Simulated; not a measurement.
# GaIr (Pm-3m): the equilibrium volume

Aim: the volume at which the pressure of GaIr (Pm-3m) vanishes.

Method: DFT PBE, scalar-relativistic, plane waves, PAW.

### 1 The system as given

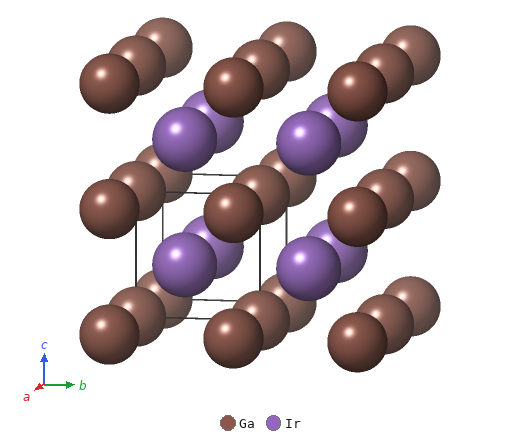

The starting structure, seen slightly off an axis (gallium brown, iridium purple). 2×2×2 cells are drawn. Atoms on the faces are drawn again on the opposite ones.

As a file:

```cif
data_structure
_symmetry_space_group_name_H-M 'Pm-3m'
_symmetry_Int_Tables_number 221
_cell_length_a 3.0140
_cell_length_b 3.0140
_cell_length_c 3.0140
_cell_angle_alpha 90.000
_cell_angle_beta 90.000
_cell_angle_gamma 90.000
_cell_volume 27.38
loop_
_atom_site_label
_atom_site_type_symbol
_atom_site_symmetry_multiplicity
_atom_site_Wyckoff_symbol
_atom_site_fract_x
_atom_site_fract_y
_atom_site_fract_z
_atom_site_occupancy
Ga1 Ga 1 a 0.00000 0.00000 0.00000 1
Ir1 Ir 1 b 0.50000 0.50000 0.50000 1
```

### 2 At the starting volume

Input file input.yaml:

```yaml
crystal:
  lattice:
    - [3.0139801398, 0.0, 0.0]
    - [0.0, 3.0139801398, 0.0]
    - [0.0, 0.0, 3.0139801398]
  atoms:
    - { symbol: Ga, position: [0.0, 0.0, 0.0] }
    - { symbol: Ir, position: [0.5, 0.5, 0.5] }
basis:
  ecutwfc: 420
  ecutrho_ratio: 4
kpoints:
  mp_grid: { grid: [12, 12, 12] }
hamiltonian:
  xc: pbe
scf:
  occupations: { method: gaussian, width: 0.05 }
output:
  forces: true
  stress: true
  eigenvalues: true
```

Started as:

```console
$ dft run input.yaml --threads 8 --pin off --max-ram 15360MiB --backend cpu --events-out ev --progress --plain --runs-dir out
```

Output:

```text
Warning: RAYON_NUM_THREADS=8 ignored (pool sized by the plan → 8); use --threads N
Engine: dft, x86_64-unknown-linux-gnu
Pseudopotentials: kind: paw
Pseudopotential: Ga, paw, valence charge 13, recommended cutoff 420 eV (normal), Ga.paw
Pseudopotential: Ir, paw, valence charge 17, recommended cutoff 420 eV (normal), Ir.paw
Functional definition: PBE
  parameter kappa = 0.804
  parameter beta = 0.06672455060314922
  exchange = pbe_x(kappa = kappa, mu = beta*pi^2/3)
  correlation = pbe_c(beta = beta)
Crystal: 2 atoms, lattice volume = 27.379 Å³
Basis set: ecut = 420 eV, 515 PW (Γ), exchange–correlation on 48×48×48 points (8 copies of the dense FFT grid, shifted against one another)
Bands: 19, of which v1, the nominal top of the filled ones, is band 15 counted from 1 (14 counted from 0)
Symmetry: 48 space group operations
Space group: Pm-3m (ITA 221), of the structure as read, at distance tolerance 3.0e-5 Å
k-points: 84 of 1728
Non-local potential: Ga, projectors of the file, l = 0: 2, l = 1: 2, l = 2: 3, l = 3: 1
Non-local potential: Ir, projectors of the file, l = 0: 3, l = 1: 2, l = 2: 2, l = 3: 1
PAW form: soft (Blöchl's): semilocal exchange-correlation on the pseudo side does not see the compensation charge
PAW one-centre angular grid: Ga, 590 points (default); XC on 64 Gauss nodes
PAW one-centre angular grid: Ir, 590 points (default); XC on 64 Gauss nodes
Initial density: superposition of atomic densities (neutral atoms: chi_scale 0, normalization atom), corrected by the library's trained network
Initial wavefunctions: pseudopotential atomic-orbital guess
Functional: x = pbe(κ = 0.804, μ = 0.2195149727645171), c = pbe(β = 0.06672455060314922)
SCF iter   1: F=—  HF=-15719.021239 eV  |F-HF|=—  |Δ(HF+E_count)|=         —  Δρ=5.17e-3  dr2=4.09e-3  ethr=1.77e-3  ⟨swp⟩=4.7  Hψ=6635  notcnv=0
preconditioner: auto → none  [insulator: Δε(μ)=0.077 eV  Ē_g=14.538 eV  σ=0.050 eV  W_gap=0.59  n_scr=6 (ndim 8)  ℏωp=33.3 eV  f_vac=0.000  D(μ)=0.36/eV (n_scr^D=0)  ε∞_Penn≈6.2]
SCF iter   2: F=—  HF=-15719.020994 eV  |F-HF|=—  |Δ(HF+E_count)|=   2.45e-4  Δρ=2.32e-3  dr2=5.62e-4  ethr=1.36e-5  ⟨swp⟩=2.1  Hψ=2589  notcnv=0
SCF iter   3: F=—  HF=-15719.020976 eV  |F-HF|=—  |Δ(HF+E_count)|=   1.77e-5  Δρ=2.73e-4  dr2=8.35e-6  ethr=1.87e-6  ⟨swp⟩=2.2  Hψ=2524  notcnv=0
SCF iter   4: F=—  HF=-15719.020972 eV  |F-HF|=—  |Δ(HF+E_count)|=   3.62e-6  Δρ=1.01e-4  dr2=1.40e-6  ethr=2.78e-8  ⟨swp⟩=2.0  Hψ=2545  notcnv=0
iter 5 did not close the SCF: its close was put off for the readings that it lacked (scf_convergence_deferred on its scf_iter line)
SCF iter   5: F=-15719.020972 eV  HF=-15719.020972 eV  |F-HF|=1.20e-7  |Δ(HF+E_count)|=   1.69e-7  Δρ=3.55e-5  dr2=7.57e-8  ethr=4.68e-9  ⟨swp⟩=2.0  Hψ=2223  notcnv=0
SCF iter   6: F=-15719.020972 eV  HF=-15719.020972 eV  |F-HF|=2.58e-9  |Δ(HF+E_count)|=   1.31e-7  Δρ=4.91e-6  dr2=1.41e-9  ethr=2.52e-10  ⟨swp⟩=2.9  Hψ=5560  notcnv=0
SCF 1 converged in 6 iterations: F = -15719.020972 eV  dr2 = 1.41e-9
SCF converged after 6 iterations
Free energy (F): -15719.020972 eV
Harris-Foulkes:  -15719.020972 eV  (|F-HF|=2.58e-9)
Internal energy: -15719.020410 eV  (E = F + TS)
E sigma→0 (E₀):  -15719.020691 eV
Entropy (-TS):   -0.000562 eV (-0.281 meV/atom)
Fermi energy:    20.907779 eV
--- Per-component energies (eV) ---
  E_band       = -65.216247
  E_kinetic    = 744.685931
  E_local      = -2615.804620  (includes V_loc(G=0)·N_el)
  E_nonlocal   = 499.652715
  E_hartree    = 1157.042502
  E_xc         = -338.775781
  E_vxc        = -360.543873  (∫ρ·V_xc dr)
  E_paw        = -11214.879317  (= ΣΔE_a)
  E_vpaw       = -647.292006  (= ΣTr[D̂ρ^β])
  E_aug_tail   = -0.000073  (compensation charges beyond the density's cutoff)
  E_ewald      = -3950.941768
  E_smearing   = -0.000562  (= −TS)
  E_closure    = -0.000000  (closes the sum)
  Σ components = -15719.020972   (vs F -15719.020972, Δ=0.00e0)
--- Forces (eV/Å), atoms counted from 1 ---
  atom   1  Ga    -0.00000000    -0.00000000    -0.00000000
  atom   2  Ir     0.00000000    -0.00000000     0.00000000
  max |Σ_I F_I| component: 3.79e-29 eV/Å
--- Stress (GPa, compression-positive) ---
       10.244896       0.000000       0.000000
       -0.000000      10.244896       0.000000
        0.000000       0.000000      10.244896
  P = ⅓ Tr σ = 10.2449 GPa (102.449 kbar)
--- Band table (eV; the first three rows and the last of 84) ---
  k-point 0: bands = ["-71.6366", "-28.5191", "-28.5191", "-28.5191", "5.2600", "5.2600", "5.5184", "5.5184", "5.5184", "7.9544", "15.6819", "15.6819", "19.4077", "19.4077", "19.4077", "24.6876", "24.6876", "24.6876", "30.2461"]
  k-point 1: bands = ["-71.6363", "-28.5291", "-28.5183", "-28.5183", "5.2645", "5.2765", "5.5151", "5.5151", "5.5205", "8.0943", "15.7026", "15.7186", "19.1831", "19.1831", "19.4109", "23.9381", "25.0495", "25.0495", "30.8011"]
  k-point 2: bands = ["-71.6353", "-28.5563", "-28.5162", "-28.5162", "5.2768", "5.3213", "5.5060", "5.5060", "5.5262", "8.5083", "15.7545", "15.7605", "18.6670", "18.6670", "19.4196", "22.5405", "25.9796", "25.9796", "31.4381"]
  k-point 83: bands = ["-71.6216", "-28.6353", "-28.6353", "-28.6353", "5.3678", "5.3678", "5.3678", "5.6771", "5.6771", "14.1591", "14.1591", "14.1591", "19.2010", "20.8065", "20.8065", "24.3504", "24.3504", "24.3504", "27.2532"]
```

Run time: 0.31 s. Hardware: 8 threads of Intel Xeon 6975P-C (Granite Rapids), shared host; peak memory 0.41 GiB.

This gives: volume 13.690 Å³/atom, pressure 10.24 GPa, no gap.

### 3 Stepping to 14.625 Å³/atom

Edit input.yaml of step 2 so:

```diff
@@ -2,5 +2,5 @@
   lattice:
-    - [3.0139801398, 0.0, 0.0]
-    - [0.0, 3.0139801398, 0.0]
-    - [0.0, 0.0, 3.0139801398]
+    - [3.0810922506, 0.0, 0.0]
+    - [0.0, 3.0810922506, 0.0]
+    - [0.0, 0.0, 3.0810922506]
   atoms:
```

Started as:

```console
$ dft run input.yaml --threads 8 --pin off --max-ram 15360MiB --backend cpu --events-out ev --progress --plain --runs-dir out
```

Output:

```text
Warning: RAYON_NUM_THREADS=8 ignored (pool sized by the plan → 8); use --threads N
Engine: dft, x86_64-unknown-linux-gnu
Pseudopotentials: kind: paw
Pseudopotential: Ga, paw, valence charge 13, recommended cutoff 420 eV (normal), Ga.paw
Pseudopotential: Ir, paw, valence charge 17, recommended cutoff 420 eV (normal), Ir.paw
Functional definition: PBE
  parameter kappa = 0.804
  parameter beta = 0.06672455060314922
  exchange = pbe_x(kappa = kappa, mu = beta*pi^2/3)
  correlation = pbe_c(beta = beta)
Crystal: 2 atoms, lattice volume = 29.249 Å³
Basis set: ecut = 420 eV, 587 PW (Γ), exchange–correlation on 48×48×48 points (8 copies of the dense FFT grid, shifted against one another)
Bands: 19, of which v1, the nominal top of the filled ones, is band 15 counted from 1 (14 counted from 0)
Symmetry: 48 space group operations
Space group: Pm-3m (ITA 221), of the structure as read, at distance tolerance 3.1e-5 Å
k-points: 84 of 1728
Non-local potential: Ga, projectors of the file, l = 0: 2, l = 1: 2, l = 2: 3, l = 3: 1
Non-local potential: Ir, projectors of the file, l = 0: 3, l = 1: 2, l = 2: 2, l = 3: 1
PAW form: soft (Blöchl's): semilocal exchange-correlation on the pseudo side does not see the compensation charge
PAW one-centre angular grid: Ga, 590 points (default); XC on 64 Gauss nodes
PAW one-centre angular grid: Ir, 590 points (default); XC on 64 Gauss nodes
Initial density: superposition of atomic densities (neutral atoms: chi_scale 0, normalization atom), corrected by the library's trained network
Initial wavefunctions: pseudopotential atomic-orbital guess
Functional: x = pbe(κ = 0.804, μ = 0.2195149727645171), c = pbe(β = 0.06672455060314922)
SCF iter   1: F=—  HF=-15719.047054 eV  |F-HF|=—  |Δ(HF+E_count)|=         —  Δρ=4.55e-3  dr2=4.25e-3  ethr=1.77e-3  ⟨swp⟩=4.7  Hψ=6561  notcnv=0
preconditioner: auto → none  [insulator: Δε(μ)=0.070 eV  Ē_g=14.021 eV  σ=0.050 eV  W_gap=0.57  n_scr=6 (ndim 8)  ℏωp=32.2 eV  f_vac=0.000  D(μ)=0.37/eV (n_scr^D=0)  ε∞_Penn≈6.3]
SCF iter   2: F=—  HF=-15719.046824 eV  |F-HF|=—  |Δ(HF+E_count)|=   2.29e-4  Δρ=2.14e-3  dr2=5.10e-4  ethr=1.42e-5  ⟨swp⟩=2.0  Hψ=2550  notcnv=0
SCF iter   3: F=—  HF=-15719.046848 eV  |F-HF|=—  |Δ(HF+E_count)|=   2.34e-5  Δρ=3.59e-4  dr2=2.06e-5  ethr=1.70e-6  ⟨swp⟩=2.1  Hψ=2090  notcnv=0
SCF iter   4: F=—  HF=-15719.046837 eV  |F-HF|=—  |Δ(HF+E_count)|=   1.07e-5  Δρ=1.54e-4  dr2=2.13e-6  ethr=6.86e-8  ⟨swp⟩=2.0  Hψ=2490  notcnv=0
iter 5 did not close the SCF: its close was put off for the readings that it lacked (scf_convergence_deferred on its scf_iter line)
SCF iter   5: F=-15719.046837 eV  HF=-15719.046837 eV  |F-HF|=2.97e-8  |Δ(HF+E_count)|=   6.09e-7  Δρ=2.49e-5  dr2=6.96e-8  ethr=7.09e-9  ⟨swp⟩=2.0  Hψ=2139  notcnv=0
SCF iter   6: F=-15719.046838 eV  HF=-15719.046838 eV  |F-HF|=3.57e-10  |Δ(HF+E_count)|=   5.47e-8  Δρ=2.23e-6  dr2=3.32e-10  ethr=2.32e-10  ⟨swp⟩=2.8  Hψ=5437  notcnv=0
SCF 1 converged in 6 iterations: F = -15719.046838 eV  dr2 = 3.32e-10
SCF converged after 6 iterations
Free energy (F): -15719.046838 eV
Harris-Foulkes:  -15719.046838 eV  (|F-HF|=3.57e-10)
Internal energy: -15719.046409 eV  (E = F + TS)
E sigma→0 (E₀):  -15719.046623 eV
Entropy (-TS):   -0.000428 eV (-0.214 meV/atom)
Fermi energy:    19.207164 eV
--- Per-component energies (eV) ---
  E_band       = -107.964475
  E_kinetic    = 741.103797
  E_local      = -2742.799365  (includes V_loc(G=0)·N_el)
  E_nonlocal   = 499.565377
  E_hartree    = 1200.094789
  E_xc         = -337.100454
  E_vxc        = -358.288360  (∫ρ·V_xc dr)
  E_paw        = -11215.027815  (= ΣΔE_a)
  E_vpaw       = -647.735646  (= ΣTr[D̂ρ^β])
  E_aug_tail   = -0.000076  (compensation charges beyond the density's cutoff)
  E_ewald      = -3864.882663
  E_smearing   = -0.000428  (= −TS)
  E_closure    = -0.000000  (closes the sum)
  Σ components = -15719.046838   (vs F -15719.046838, Δ=0.00e0)
--- Forces (eV/Å), atoms counted from 1 ---
  atom   1  Ga    -0.00000000    -0.00000000     0.00000000
  atom   2  Ir    -0.00000000     0.00000000     0.00000000
  max |Σ_I F_I| component: 8.41e-30 eV/Å
--- Stress (GPa, compression-positive) ---
       -4.838440       0.000000       0.000000
        0.000000      -4.838440       0.000000
        0.000000       0.000000      -4.838440
  P = ⅓ Tr σ = -4.8384 GPa (-48.384 kbar)
--- Band table (eV; the first three rows and the last of 84) ---
  k-point 0: bands = ["-73.1311", "-30.0048", "-30.0048", "-30.0048", "3.7918", "3.7918", "4.0003", "4.0003", "4.0003", "6.9811", "14.4770", "14.4770", "17.8442", "17.8442", "17.8442", "22.9614", "22.9614", "22.9614", "27.6770"]
  k-point 1: bands = ["-73.1308", "-30.0123", "-30.0042", "-30.0042", "3.7951", "3.8053", "3.9974", "3.9974", "4.0019", "7.1128", "14.4979", "14.5084", "17.6468", "17.6468", "17.8478", "22.1938", "23.2903", "23.2903", "28.2588"]
  k-point 2: bands = ["-73.1302", "-30.0330", "-30.0025", "-30.0025", "3.8042", "3.8420", "3.9894", "3.9894", "4.0063", "7.5030", "14.5297", "14.5559", "17.1882", "17.1882", "17.8578", "20.8059", "24.1457", "24.1457", "28.9757"]
  k-point 83: bands = ["-73.1205", "-30.0940", "-30.0940", "-30.0940", "3.8720", "3.8720", "3.8720", "4.1311", "4.1311", "13.0726", "13.0726", "13.0726", "17.4271", "19.1070", "19.1070", "22.6192", "22.6192", "22.6192", "25.0220"]
```

Wall time 0.31 s (8 threads of Intel Xeon 6975P-C (Granite Rapids), shared host); peak memory 0.41 GiB.

In short: volume 14.625 Å³/atom, pressure -4.84 GPa, no gap.

### 4 Next volume: 14.286 Å³/atom

Edit input.yaml of step 3 so:

```diff
@@ -2,5 +2,5 @@
   lattice:
-    - [3.0810922506, 0.0, 0.0]
-    - [0.0, 3.0810922506, 0.0]
-    - [0.0, 0.0, 3.0810922506]
+    - [3.0571493498, 0.0, 0.0]
+    - [0.0, 3.0571493498, 0.0]
+    - [0.0, 0.0, 3.0571493498]
   atoms:
```

Started as:

```console
$ dft run input.yaml --threads 8 --pin off --max-ram 15360MiB --backend cpu --events-out ev --progress --plain --runs-dir out
```

Output:

```text
Warning: RAYON_NUM_THREADS=8 ignored (pool sized by the plan → 8); use --threads N
Engine: dft, x86_64-unknown-linux-gnu
Pseudopotentials: kind: paw
Pseudopotential: Ga, paw, valence charge 13, recommended cutoff 420 eV (normal), Ga.paw
Pseudopotential: Ir, paw, valence charge 17, recommended cutoff 420 eV (normal), Ir.paw
Functional definition: PBE
  parameter kappa = 0.804
  parameter beta = 0.06672455060314922
  exchange = pbe_x(kappa = kappa, mu = beta*pi^2/3)
  correlation = pbe_c(beta = beta)
Crystal: 2 atoms, lattice volume = 28.573 Å³
Basis set: ecut = 420 eV, 587 PW (Γ), exchange–correlation on 48×48×48 points (8 copies of the dense FFT grid, shifted against one another)
Bands: 19, of which v1, the nominal top of the filled ones, is band 15 counted from 1 (14 counted from 0)
Symmetry: 48 space group operations
Space group: Pm-3m (ITA 221), of the structure as read, at distance tolerance 3.1e-5 Å
k-points: 84 of 1728
Non-local potential: Ga, projectors of the file, l = 0: 2, l = 1: 2, l = 2: 3, l = 3: 1
Non-local potential: Ir, projectors of the file, l = 0: 3, l = 1: 2, l = 2: 2, l = 3: 1
PAW form: soft (Blöchl's): semilocal exchange-correlation on the pseudo side does not see the compensation charge
PAW one-centre angular grid: Ga, 590 points (default); XC on 64 Gauss nodes
PAW one-centre angular grid: Ir, 590 points (default); XC on 64 Gauss nodes
Initial density: superposition of atomic densities (neutral atoms: chi_scale 0, normalization atom), corrected by the library's trained network
Initial wavefunctions: pseudopotential atomic-orbital guess
Functional: x = pbe(κ = 0.804, μ = 0.2195149727645171), c = pbe(β = 0.06672455060314922)
SCF iter   1: F=—  HF=-15719.057598 eV  |F-HF|=—  |Δ(HF+E_count)|=         —  Δρ=4.69e-3  dr2=4.05e-3  ethr=1.77e-3  ⟨swp⟩=4.7  Hψ=6600  notcnv=0
preconditioner: auto → none  [insulator: Δε(μ)=0.073 eV  Ē_g=14.201 eV  σ=0.050 eV  W_gap=0.58  n_scr=6 (ndim 8)  ℏωp=32.6 eV  f_vac=0.000  D(μ)=0.36/eV (n_scr^D=0)  ε∞_Penn≈6.3]
SCF iter   2: F=—  HF=-15719.057390 eV  |F-HF|=—  |Δ(HF+E_count)|=   2.08e-4  Δρ=2.20e-3  dr2=4.76e-4  ethr=1.35e-5  ⟨swp⟩=2.1  Hψ=2548  notcnv=0
SCF iter   3: F=—  HF=-15719.057414 eV  |F-HF|=—  |Δ(HF+E_count)|=   2.40e-5  Δρ=3.66e-4  dr2=1.84e-5  ethr=1.59e-6  ⟨swp⟩=2.0  Hψ=2089  notcnv=0
SCF iter   4: F=—  HF=-15719.057408 eV  |F-HF|=—  |Δ(HF+E_count)|=   5.83e-6  Δρ=1.54e-4  dr2=2.21e-6  ethr=6.15e-8  ⟨swp⟩=2.0  Hψ=2503  notcnv=0
iter 5 did not close the SCF: its close was put off for the readings that it lacked (scf_convergence_deferred on its scf_iter line)
SCF iter   5: F=-15719.057408 eV  HF=-15719.057408 eV  |F-HF|=3.61e-8  |Δ(HF+E_count)|=   2.47e-7  Δρ=2.70e-5  dr2=7.45e-8  ethr=7.36e-9  ⟨swp⟩=2.0  Hψ=2155  notcnv=0
SCF iter   6: F=-15719.057408 eV  HF=-15719.057408 eV  |F-HF|=5.78e-10  |Δ(HF+E_count)|=   5.85e-8  Δρ=2.60e-6  dr2=4.33e-10  ethr=2.48e-10  ⟨swp⟩=2.9  Hψ=5549  notcnv=0
SCF 1 converged in 6 iterations: F = -15719.057408 eV  dr2 = 4.33e-10
SCF converged after 6 iterations
Free energy (F): -15719.057408 eV
Harris-Foulkes:  -15719.057408 eV  (|F-HF|=5.78e-10)
Internal energy: -15719.056981 eV  (E = F + TS)
E sigma→0 (E₀):  -15719.057195 eV
Entropy (-TS):   -0.000427 eV (-0.213 meV/atom)
Fermi energy:    19.793130 eV
--- Per-component energies (eV) ---
  E_band       = -93.115100
  E_kinetic    = 742.305998
  E_local      = -2697.930699  (includes V_loc(G=0)·N_el)
  E_nonlocal   = 499.583717
  E_hartree    = 1184.786186
  E_xc         = -337.677650
  E_vxc        = -359.066551  (∫ρ·V_xc dr)
  E_paw        = -11214.972924  (= ΣΔE_a)
  E_vpaw       = -647.580242  (= ΣTr[D̂ρ^β])
  E_aug_tail   = -0.000061  (compensation charges beyond the density's cutoff)
  E_ewald      = -3895.151548
  E_smearing   = -0.000427  (= −TS)
  E_closure    = -0.000000  (closes the sum)
  Σ components = -15719.057408   (vs F -15719.057408, Δ=0.00e0)
--- Forces (eV/Å), atoms counted from 1 ---
  atom   1  Ga    -0.00000000    -0.00000000    -0.00000000
  atom   2  Ir     0.00000000     0.00000000    -0.00000000
  max |Σ_I F_I| component: 4.34e-30 eV/Å
--- Stress (GPa, compression-positive) ---
       -0.048248       0.000000       0.000000
        0.000000      -0.048248       0.000000
        0.000000       0.000000      -0.048248
  P = ⅓ Tr σ = -0.0482 GPa (-0.482 kbar)
--- Band table (eV; the first three rows and the last of 84) ---
  k-point 0: bands = ["-72.6143", "-29.4908", "-29.4908", "-29.4908", "4.3053", "4.3053", "4.5303", "4.5303", "4.5303", "7.3179", "14.8945", "14.8945", "18.3853", "18.3853", "18.3853", "23.5606", "23.5606", "23.5606", "28.5683"]
  k-point 1: bands = ["-72.6140", "-29.4991", "-29.4901", "-29.4901", "4.3091", "4.3199", "4.5273", "4.5273", "4.5321", "7.4525", "14.9154", "14.9277", "18.1788", "18.1788", "18.3888", "22.8000", "23.9008", "23.9008", "29.1406"]
  k-point 2: bands = ["-72.6133", "-29.5219", "-29.4883", "-29.4883", "4.3192", "4.3592", "4.5189", "4.5189", "4.5369", "7.8509", "14.9539", "14.9735", "17.7005", "17.7005", "18.3984", "21.4085", "24.7820", "24.7820", "29.8320"]
  k-point 83: bands = ["-72.6023", "-29.5888", "-29.5888", "-29.5888", "4.3944", "4.3944", "4.3944", "4.6705", "4.6705", "13.4499", "13.4499", "13.4499", "18.0445", "19.6948", "19.6948", "23.2178", "23.2178", "23.2178", "25.7942"]
```

Wall time 0.31 s (8 threads of Intel Xeon 6975P-C (Granite Rapids), shared host); peak memory 0.41 GiB.

Read off: volume 14.286 Å³/atom, pressure -0.05 GPa, no gap.

### 5 The way to zero pressure

| step | level | mesh | relaxed | volume (Å³/atom) | pressure (GPa) |
| --- | --- | --- | --- | --- | --- |
| 2 | PBE | 12×12×12 | nothing | 13.690 | 10.24 |
| 3 | PBE | 12×12×12 | nothing | 14.625 | -4.84 |
| 4 | PBE | 12×12×12 | nothing | 14.286 | -0.05 |

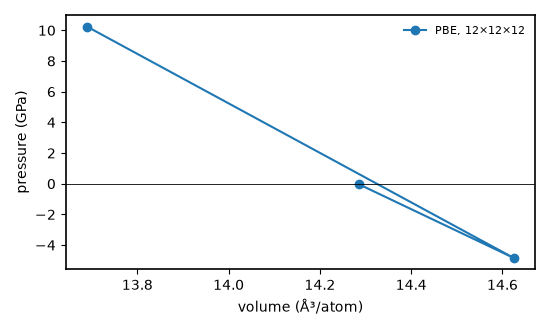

Pressure against volume, run by run.

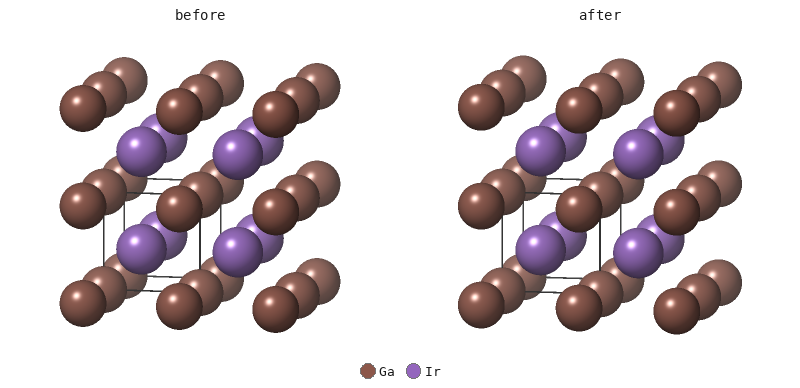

The structure before (left) and after (right), at one scale.

How the cell compares, before and after:

| cell as typed | before | after | change |
| --- | --- | --- | --- |
| a (Å) | 3.014 | 3.057 | +1.4 % |
| b (Å) | 3.014 | 3.057 | +1.4 % |
| c (Å) | 3.014 | 3.057 | +1.4 % |
| volume (Å³/atom) | 13.690 | 14.286 | +4.4 % |
| shortest distance (Å) | 2.610 | 2.648 | +1.4 % |
| space group | Pm-3m | Pm-3m | same |

### 6 Outcome

| quantity | value |
| --- | --- |
| volume | 14.286 Å³/atom |
| pressure | -0.05 GPa |
| conventional cell | a = 3.057 Å, b = 3.057 Å, c = 3.057 Å, α = 90.00°, β = 90.00°, γ = 90.00° |
| gap on the mesh | none (metal) |

From the first run shown, the volume went from 13.69 to 14.29 Å³/atom (+4.4 %) in 3 runs, where the pressure is zero within 0.05 GPa. Spin–orbit coupling is left out, though the cell holds Ir; in elements this heavy it can shift levels and gaps by tenths of an eV.
